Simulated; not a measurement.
# Sn on the Ga site in Ga₂O₃: how the atoms around it move

Sn on the Ga site in Ga₂O₃, a crystal with space group C2/m: charge state +1, in a supercell of 120 atoms. The atoms were relaxed with r²SCAN.

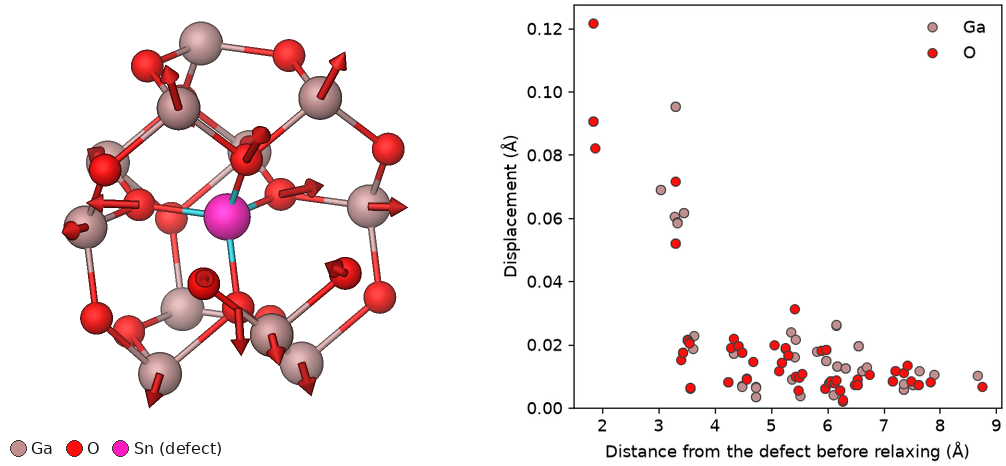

Left: the surroundings of the defect before relaxing, with arrows 12 times as long as the displacements. Right: how far each other atom moves.

The nearest neighbours of the Sn atom are four O. Their distance from it grows from 1.84 to 1.94 Å on average. The largest displacement of another atom is 0.12 Å; beyond 4.6 Å, half the shortest distance between a defect and its periodic image, no atom moves by more than 0.04 Å.

Run time: 22 s on 1 × NVIDIA H100 80GB HBM3 with 6 threads of AMD EPYC 7R13 (Zen 3), shared host (relaxation of atoms, r2SCAN, Ga47SnO72, 120 atoms, charge +1, k-mesh 1×1×1, cutoff 500 eV).
